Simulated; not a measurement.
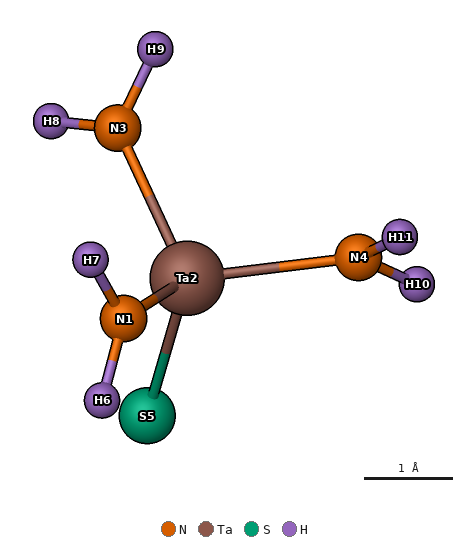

Figure 1. The starting structure (ball-and-stick view, seen at a tilt; atoms are numbered from 1 in the order of the input). Sticks mark near contacts. Bond lengths as drawn: H–N 1.01 Å, N–Ta 1.98 Å and S–Ta 2.18 Å.

## Run report: TaN₃H₆S, molecular dynamics (part 1 of 2)

- system: TaN₃H₆S, SMILES [NH2][Ta]([NH2])([NH2])=[S]
- method: RKS PBE-d4/def2-SVP

The geometry comes from this level: PBE0-D4/def2-TZVP. Figures and captions count atoms from 1; the log counts them from 0 in places.

Output
```
Functional definition: PBE
  name "PBE"
  cite "Perdew, Burke & Ernzerhof, Phys. Rev. Lett. 77, 3865 (1996) doi:10.1103/PhysRevLett.77.3865"
  parent pbe
  parameter kappa = 0.804
  parameter beta = 0.06672455060314922
  exchange = pbe_x(kappa = kappa, mu = beta*pi^2/3)
  correlation = pbe_c(beta = beta)
1373 factors; their error is unknown
mean field evaluation 1: about -16920.6776 eV, gradient 1.1e2 eV
mean field evaluation 2: about -16782.0935 eV, gradient 2.4e2 eV
mean field evaluation 4: about -16940.3938 eV, gradient 3.5e1 eV
mean field evaluation 8: about -16943.7155 eV, gradient 2.4e-1 eV
mean field evaluation 16: about -16943.6386 eV, gradient 1.7e-3 eV
mean field -16943.63857174 eV, -622.6672327006 hartree, gradient 4.2e-5 eV, S^2 0.000000; 0 other end points of the search recorded, 0 dependent functions left out
the calculation of the forces begins
reference -16943.63863924 eV, -622.6672351813 hartree; 28, 28 occupied and 94, 94 virtual orbitals, 1373 factors
md step     0: t =     0.00 fs  T =   636.4 K  F+E_penalty+E_count = -16943.90757819 eV  E_kin = 0.904820 eV  (29 SCF iters)
these checks for a lower state are left out or cut short: starts, cluster_reference, orbital_swaps, neighbouring_geometries, increment
1373 factors; their error is unknown
mean field -16943.59755974 eV, -622.6657255376 hartree, gradient 1.6e-5 eV, S^2 0.000000; 0 other end points of the search recorded, 0 dependent functions left out
[... from here on the field's lines of each further geometry are left out, up to the last ...]
md step     1: t =     0.50 fs  T =   582.2 K  F+E_penalty+E_count = -16943.86674384 eV  E_kin = 0.827752 eV  (31 SCF iters, 3 dispersion substeps)
md step     2: t =     1.00 fs  T =   513.2 K  F+E_penalty+E_count = -16943.79077334 eV  E_kin = 0.729713 eV  (32 SCF iters, 3 dispersion substeps)
md step     3: t =     1.50 fs  T =   466.4 K  F+E_penalty+E_count = -16943.71401637 eV  E_kin = 0.663142 eV  (31 SCF iters, 3 dispersion substeps)
md step     4: t =     2.00 fs  T =   430.9 K  F+E_penalty+E_count = -16943.66765560 eV  E_kin = 0.612645 eV  (32 SCF iters, 3 dispersion substeps)
md step     5: t =     2.50 fs  T =   431.2 K  F+E_penalty+E_count = -16943.67506872 eV  E_kin = 0.613131 eV  (33 SCF iters, 3 dispersion substeps)
md step     6: t =     3.00 fs  T =   471.1 K  F+E_penalty+E_count = -16943.71867722 eV  E_kin = 0.669788 eV  (31 SCF iters, 3 dispersion substeps)
md step     7: t =     3.50 fs  T =   487.6 K  F+E_penalty+E_count = -16943.75712095 eV  E_kin = 0.693340 eV  (31 SCF iters, 3 dispersion substeps)
md step     8: t =     4.00 fs  T =   481.0 K  F+E_penalty+E_count = -16943.75941994 eV  E_kin = 0.683956 eV  (30 SCF iters, 3 dispersion substeps)
md step     9: t =     4.50 fs  T =   443.1 K  F+E_penalty+E_count = -16943.71979858 eV  E_kin = 0.630058 eV  (32 SCF iters, 3 dispersion substeps)
md step    10: t =     5.00 fs  T =   421.0 K  F+E_penalty+E_count = -16943.65329593 eV  E_kin = 0.598580 eV  (32 SCF iters, 3 dispersion substeps)
md step    11: t =     5.50 fs  T =   356.7 K  F+E_penalty+E_count = -16943.58212569 eV  E_kin = 0.507178 eV  (32 SCF iters, 3 dispersion substeps)
md step    12: t =     6.00 fs  T =   345.0 K  F+E_penalty+E_count = -16943.52647345 eV  E_kin = 0.490607 eV  (32 SCF iters, 3 dispersion substeps)
md step    13: t =     6.50 fs  T =   340.8 K  F+E_penalty+E_count = -16943.49676519 eV  E_kin = 0.484604 eV  (32 SCF iters, 3 dispersion substeps)
md step    14: t =     7.00 fs  T =   316.0 K  F+E_penalty+E_count = -16943.50218193 eV  E_kin = 0.449303 eV  (32 SCF iters, 3 dispersion substeps)
md step    15: t =     7.50 fs  T =   379.6 K  F+E_penalty+E_count = -16943.54988786 eV  E_kin = 0.539741 eV  (32 SCF iters, 3 dispersion substeps)
md step    16: t =     8.00 fs  T =   436.4 K  F+E_penalty+E_count = -16943.62574021 eV  E_kin = 0.620463 eV  (32 SCF iters, 3 dispersion substeps)
md step    17: t =     8.50 fs  T =   533.9 K  F+E_penalty+E_count = -16943.69692953 eV  E_kin = 0.759076 eV  (30 SCF iters, 3 dispersion substeps)
md step    18: t =     9.00 fs  T =   545.1 K  F+E_penalty+E_count = -16943.72512193 eV  E_kin = 0.775031 eV  (32 SCF iters, 3 dispersion substeps)
md step    19: t =     9.50 fs  T =   540.1 K  F+E_penalty+E_count = -16943.69323210 eV  E_kin = 0.767991 eV  (31 SCF iters, 3 dispersion substeps)
the calculation of the forces begins
reference -16943.33964954 eV, -622.6562475124 hartree; 28, 28 occupied and 94, 94 virtual orbitals, 1373 factors
1373 factors; their error is unknown
mean field evaluation 192: about -16943.4142 eV, gradient 1.1e0 eV
mean field -16943.33958124 eV, -622.6562450025 hartree, gradient 1.9e-5 eV, S^2 0.000000; 1 other end points of the search recorded, 0 dependent functions left out
the calculation of the forces begins
reference -16943.33964954 eV, -622.6562475124 hartree; 28, 28 occupied and 94, 94 virtual orbitals, 1373 factors
md step    20: t =    10.00 fs  T =   432.6 K  F+E_penalty+E_count = -16943.60741909 eV  E_kin = 0.615103 eV  (31 SCF iters, 3 dispersion substeps)
```

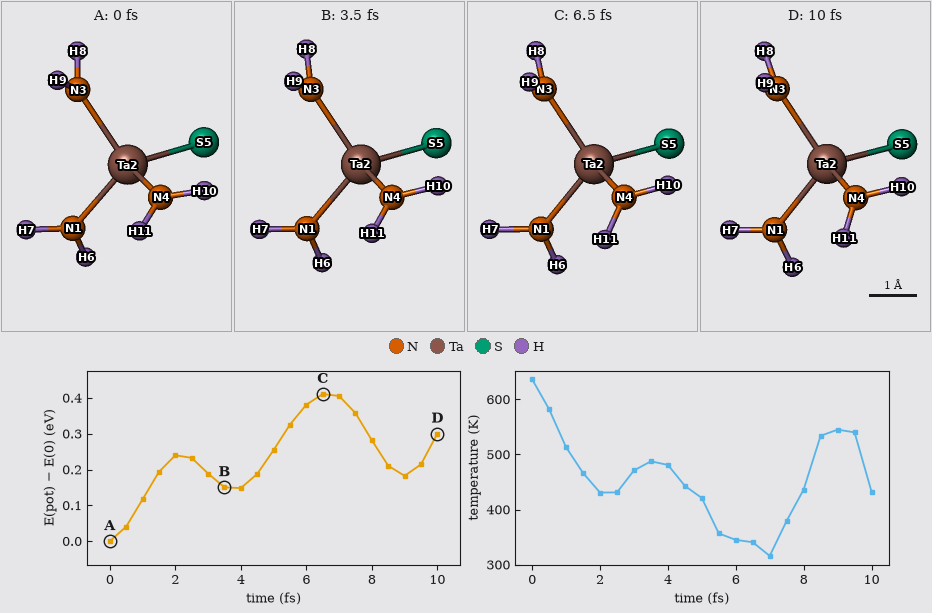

Figure 2. Frames of the molecular dynamics (ball-and-stick, seen at a tilt) above the curves, on which the letters mark them. The trajectory kept here has 21 frames over 10 fs. The temperature starts at 636 K, ranges from 316 to 636 K and averages 422 K over the second half. The potential energy ends 0.300 eV above its first value. After an unweighted best fit of the last frame on the first, the root-mean-square displacement is 0.18 Å, and H6 has moved furthest (0.34 Å).

```
Total energy: -16943.60748738 eV, -622.6660903716 hartree
Atom 0 at    -1.649351     0.858297     0.143187 Å, force     1.899118     1.600931    -0.530252 eV/Å
Atom 1 at     0.243864     0.267084     0.273111 Å, force    -1.526964    -0.445038     0.909264 eV/Å
Atom 2 at     0.366092    -1.588580     0.956622 Å, force    -0.348583     0.827988    -0.153754 eV/Å
Atom 3 at     0.923287     0.262719    -1.538222 Å, force     2.493840     0.211846     0.294265 eV/Å
Atom 4 at     1.268312     1.675847     1.560215 Å, force     0.752585     0.756694     0.571223 eV/Å
Atom 5 at    -1.931762     1.845005     0.058415 Å, force     0.202788    -0.049488     0.198811 eV/Å
Atom 6 at    -2.454984     0.336145     0.288115 Å, force    -2.229682    -1.676519     0.326880 eV/Å
Atom 7 at     0.384002    -1.990700     1.877108 Å, force     0.160863    -0.199557     0.878476 eV/Å
Atom 8 at     0.548738    -2.299505     0.274323 Å, force     0.140897    -0.958911    -0.708776 eV/Å
Atom 9 at     1.911298     0.597410    -1.645131 Å, force    -0.699936    -0.273755    -0.232243 eV/Å
Atom 10 at     0.409731     0.444406    -2.362827 Å, force    -0.844926     0.205808    -1.553893 eV/Å
Dipole moment:    -0.465074    -0.539881    -0.618630 e Å
```

Trajectory as extended XYZ (Å, eV, eV/Å), 21 frames, from step=0 to step=20
```
11
Properties=species:S:1:pos:R:3:forces:R:3 step=0 time_fs=0.0 energy=-16943.90758 temperature=636.4
N    -1.6720    0.7998    0.1701    0.4561  -0.0774  -0.1045
Ta    0.2328    0.2777    0.2659   -0.1581  -0.1964  -0.1831
N     0.3428   -1.5656    0.9732   -0.1540   0.4306  -0.1248
N     0.9799    0.2924   -1.5649   -0.1193  -0.1258   0.4412
S     1.3337    1.6503    1.5470    0.3241   0.4041   0.3773
H    -2.0199    1.7207    0.3952   -0.2901   0.6421   0.1462
H    -2.4385    0.1451    0.1097   -0.5563  -0.4300  -0.0369
H     0.5776   -1.7935    1.9285    0.1587  -0.2073   0.6706
H     0.3927   -2.3935    0.3972    0.0416  -0.5957  -0.3730
H     1.9081    0.6158   -1.7963    0.6538   0.2164  -0.2088
H     0.4281    0.1937   -2.4049   -0.3565  -0.0607  -0.6041
11
Properties=species:S:1:pos:R:3:forces:R:3 step=1 time_fs=0.5 energy=-16943.86674 temperature=582.2
N    -1.6702    0.8012    0.1683    1.0916   0.6126  -0.0395
Ta    0.2335    0.2774    0.2660   -0.2102  -0.2254  -0.1159
N     0.3444   -1.5662    0.9714   -0.0389   0.2665   0.3971
N     0.9763    0.2902   -1.5637    0.9771   0.1301   1.2556
S     1.3294    1.6517    1.5468    0.3667   0.4480   0.4085
H    -2.0162    1.7303    0.3711   -0.2291   0.5532   0.1233
H    -2.4250    0.1613    0.1153   -1.2728  -1.0443  -0.0875
H     0.5676   -1.8016    1.9422    0.0245  -0.0911   0.0629
H     0.4012   -2.3889    0.3856    0.0504  -0.5575  -0.2949
H     1.9217    0.6141   -1.7761    0.1214   0.0357  -0.1630
H     0.4300    0.2053   -2.3827   -0.8806  -0.1278  -1.5467
11
Properties=species:S:1:pos:R:3:forces:R:3 step=2 time_fs=1.0 energy=-16943.79077 temperature=513.2
N    -1.6683    0.8027    0.1669    1.5412   1.2313   0.0078
Ta    0.2341    0.2771    0.2664   -0.2661  -0.2588  -0.0559
N     0.3462   -1.5666    0.9699    0.0508   0.0495   0.8053
N     0.9728    0.2883   -1.5623    2.0164   0.3403   2.0459
S     1.3253    1.6531    1.5464    0.4118   0.4957   0.4425
H    -2.0129    1.7412    0.3477   -0.1457   0.3894   0.0916
H    -2.4164    0.1744    0.1224   -1.8263  -1.5099  -0.1113
H     0.5578   -1.8102    1.9549   -0.0749   0.0177  -0.4639
H     0.4108   -2.3856    0.3745    0.0511  -0.4614  -0.1819
H     1.9349    0.6135   -1.7555   -0.3840  -0.1284  -0.1523
H     0.4297    0.2152   -2.3630   -1.3743  -0.1655  -2.4278
11
Properties=species:S:1:pos:R:3:forces:R:3 step=3 time_fs=1.5 energy=-16943.71402 temperature=466.4
N    -1.6660    0.8045    0.1655    1.6482   1.6991   0.0338
Ta    0.2347    0.2768    0.2668   -0.3270  -0.2933  -0.0011
N     0.3477   -1.5667    0.9686    0.1250  -0.2203   1.1177
N     0.9689    0.2867   -1.5609    2.8469   0.4841   2.6690
S     1.3213    1.6543    1.5460    0.4591   0.5453   0.4774
H    -2.0110    1.7540    0.3260   -0.0278   0.1119   0.0492
H    -2.4136    0.1834    0.1315   -2.0751  -1.7093  -0.1018
H     0.5487   -1.8196    1.9665   -0.1482   0.1241  -0.9232
H     0.4212   -2.3837    0.3636    0.0423  -0.3137  -0.0381
H     1.9455    0.6137   -1.7343   -0.7991  -0.2583  -0.1808
H     0.4270    0.2234   -2.3481   -1.7444  -0.1697  -3.1021
11
Properties=species:S:1:pos:R:3:forces:R:3 step=4 time_fs=2.0 energy=-16943.66766 temperature=430.9
N    -1.6634    0.8069    0.1638    1.4324   1.9340   0.0355
Ta    0.2353    0.2765    0.2670   -0.3928  -0.3325   0.0705
N     0.3492   -1.5671    0.9678    0.1849  -0.5142   1.3077
N     0.9653    0.2851   -1.5588    3.3239   0.5540   2.8799
S     1.3174    1.6556    1.5456    0.5039   0.5914   0.5086
H    -2.0096    1.7676    0.3057    0.0939  -0.2001   0.0142
H    -2.4158    0.1884    0.1400   -2.0068  -1.6392  -0.0747
H     0.5407   -1.8287    1.9767   -0.1973   0.2139  -1.3011
H     0.4324   -2.3830    0.3521    0.0244  -0.1191   0.1445
H     1.9536    0.6140   -1.7141   -1.1229  -0.3563  -0.2313
H     0.4208    0.2313   -2.3400   -1.8437  -0.1319  -3.3538
11
Properties=species:S:1:pos:R:3:forces:R:3 step=5 time_fs=2.5 energy=-16943.67507 temperature=431.2
N    -1.6608    0.8101    0.1622    0.9357   1.8536   0.0156
Ta    0.2359    0.2763    0.2672   -0.4749  -0.3789   0.1545
N     0.3511   -1.5676    0.9672    0.2273  -0.7942   1.3711
N     0.9621    0.2837   -1.5558    3.2759   0.5430   2.4760
S     1.3135    1.6568    1.5454    0.5486   0.6372   0.5397
H    -2.0073    1.7805    0.2862    0.1839  -0.4600  -0.0012
H    -2.4233    0.1895    0.1474   -1.6190  -1.3045  -0.0446
H     0.5336   -1.8374    1.9842   -0.2210   0.2789  -1.5714
H     0.4439   -2.3827    0.3400   -0.0006   0.0927   0.3445
H     1.9585    0.6135   -1.6961   -1.3199  -0.4109  -0.2943
H     0.4099    0.2394   -2.3408   -1.5361  -0.0569  -2.9898
11
Properties=species:S:1:pos:R:3:forces:R:3 step=6 time_fs=3.0 energy=-16943.71868 temperature=471.1
N    -1.6585    0.8137    0.1606    0.2062   1.4802  -0.0128
Ta    0.2364    0.2761    0.2674   -0.5764  -0.4279   0.2362
N     0.3529   -1.5683    0.9665    0.2512  -1.0353   1.2895
N     0.9595    0.2825   -1.5521    2.7672   0.4695   1.6125
S     1.3095    1.6578    1.5454    0.5933   0.6825   0.5720
H    -2.0044    1.7917    0.2676    0.2378  -0.6442   0.0010
H    -2.4372    0.1869    0.1545   -0.9510  -0.7497  -0.0219
H     0.5266   -1.8455    1.9869   -0.2167   0.3099  -1.6900
H     0.4563   -2.3822    0.3276   -0.0326   0.3001   0.5398
H     1.9595    0.6109   -1.6802   -1.3636  -0.4119  -0.3699
H     0.3944    0.2492   -2.3493   -0.9154   0.0268  -2.1564
11
Properties=species:S:1:pos:R:3:forces:R:3 step=7 time_fs=3.5 energy=-16943.75712 temperature=487.6
N    -1.6564    0.8176    0.1588   -0.5867   0.9237  -0.0391
Ta    0.2368    0.2759    0.2678   -0.6868  -0.4807   0.3120
N     0.3540   -1.5694    0.9658    0.2562  -1.1799   1.1247
N     0.9574    0.2812   -1.5482    1.9502   0.3635   0.5388
S     1.3058    1.6586    1.5455    0.6352   0.7240   0.6016
H    -2.0008    1.8001    0.2490    0.2478  -0.7223   0.0191
H    -2.4548    0.1811    0.1621   -0.1691  -0.1152  -0.0154
H     0.5194   -1.8532    1.9851   -0.1924   0.3099  -1.6795
H     0.4684   -2.3803    0.3159   -0.0638   0.4472   0.6891
H     1.9562    0.6058   -1.6660   -1.2425  -0.3576  -0.4555
H     0.3764    0.2596   -2.3644   -0.1480   0.0874  -1.0958
```

The run behind this (11 atoms in its input) took 33 s on 4 threads of Arm Neoverse V1. The command was `dft run in.yaml --threads 4 --pin off --events-out ev --progress --plain --max-ram 11315MiB`. The host was shared, so the time is rough. The program was a development build.
